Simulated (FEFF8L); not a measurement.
# EXAFS of RuSb₂ at the Ru K edge

RuSb₂ in the orthorhombic space group Pnnm, with a = 5.951 Å, b = 6.674 Å and c = 3.179 Å. The EXAFS of the Ru atoms was computed with FEFF from the structure: scattering paths within 5.4 Å, amplitude factor 1. Left: the oscillations, weighted by k². Right: the size of their Fourier transform over k from 3 to 14.5 1/Å. Ticks at the foot mark the neighbours' distances.

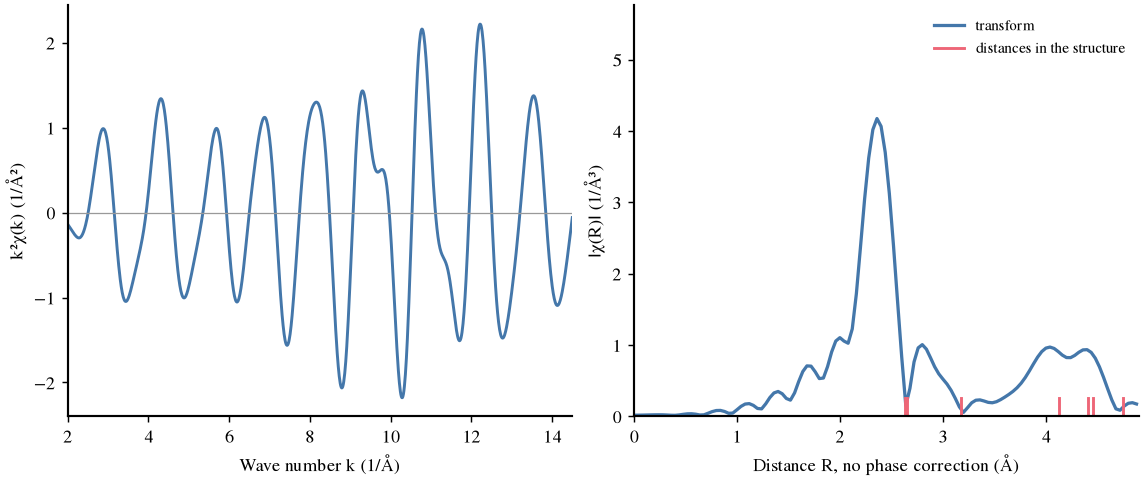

The nearest neighbours are six Sb at 2.63 to 2.65 Å, two Ru at 3.18 Å, four Sb at 4.12 Å and six Sb at 4.41 to 4.46 Å. The transform's peaks needn't stand at these distances: no phase correction is made, shells interfere, scattering over several neighbours adds peaks of its own, and a heavy neighbour alone can give two peaks. Thermal motion is put in for 77 K by a Debye model, whose Debye temperature of 210 K is assumed. One Debye temperature serves for all pairs, so stiff bonds are damped too much and soft ones too little.

Measured cost of this study's runs, whether or not they are used above (FEFF8L, Sb2Ru, core hole full), all on 1 thread of Arm Neoverse V2, shared host:

| run | wall time |
| --- | --- |
| EXAFS paths | 0.51 s |
| EXAFS from stored paths | 0.04 s |

Each time is that of one step. Some steps read the files of earlier runs, which need not all be listed here.
